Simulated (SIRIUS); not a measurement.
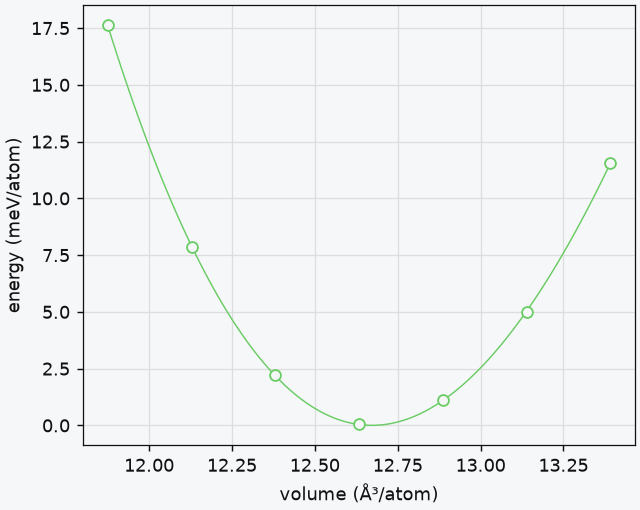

The picture above shows the energy against volume.

Calculation (SIRIUS 7.12.0): all-electron LAPW DFT, no spin polarisation; energies at scaled volumes of the given cell, shape and fractions fixed, counted from the fit's minimum, third-order Birch-Murnaghan fit. Level: PBE.

For which of these solids was it computed?
A. Tc, Fm-3m (No. 225)
B. BAs, Pm-3m (No. 221)
C. BIr, P-6m2 (No. 187)

B, BAs: energy from 0.04 meV/atom to 17.62 meV/atom, V0 12.67 Å³/atom, B0 100 GPa. The others give: Tc, energy from 0.10 meV/atom to 82.74 meV/atom, V0 14.49 Å³/atom, B0 297 GPa; BIr, energy from 0.56 meV/atom to 53.74 meV/atom, V0 10.91 Å³/atom, B0 311 GPa.

For BIr, limits of the calculation: shape and atomic fractions are frozen while scaling, which makes layered, chain and framework solids too stiff.

Time and hardware: 3 timed runs behind this (PBE equation of state) took 2.4 to 11 min of wall time each, on one thread of Arm Neoverse V1 or Arm Neoverse V2. The hosts were shared, so the times are rough.
